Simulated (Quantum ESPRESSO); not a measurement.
# Atomic motion in the optical modes of SnS₂

Berndtite-2T (SnS₂) in the trigonal space group P3̄m1. The arrows show how the atoms move in two of the vibrations at the zone centre; half a period later all arrows turn round. Modes computed with PBEsol in Quantum ESPRESSO, at the computed lattice constants.

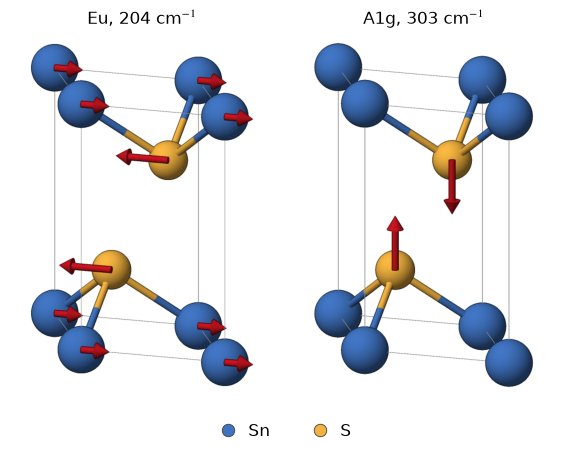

- The Eu mode at 204 cm⁻¹ is twofold, so the motion can also point elsewhere; in it S has 65 % of the kinetic energy. It absorbs infrared light.
- The A1g mode at 303 cm⁻¹: the Sn atom stays at rest and the S atoms move. It absorbs no infrared light.
- The electric field that a polar vibration sets up near the zone centre splits off a longitudinal mode at a higher frequency, which isn't drawn here.

Its layers are held together partly by dispersion forces, which PBEsol leaves out, so spacings and soft modes between them are uncertain.

Measured cost of this study's runs, whether or not they are used above (PBEsol, SnS2, 3 atoms, k-mesh 9×9×4, cutoff 72 Ry), on shared hosts:

| program | run | hardware | wall time |
| --- | --- | --- | --- |
| Quantum ESPRESSO's pw.x | SCF | 4 MPI ranks of Arm Neoverse V2 | 17 s |
| Quantum ESPRESSO's ph.x | phonons by linear response | 4 MPI ranks of Arm Neoverse V2 | 7.7 min |
| Quantum ESPRESSO's dynmat.x | zone-centre modes, IR and Raman | 1 thread of Arm Neoverse V2 | 0.47 s |

Each time is that of one step. Some steps read the files of earlier runs, which need not all be listed here.

[This study's Quantum ESPRESSO runs used version 7.5.]
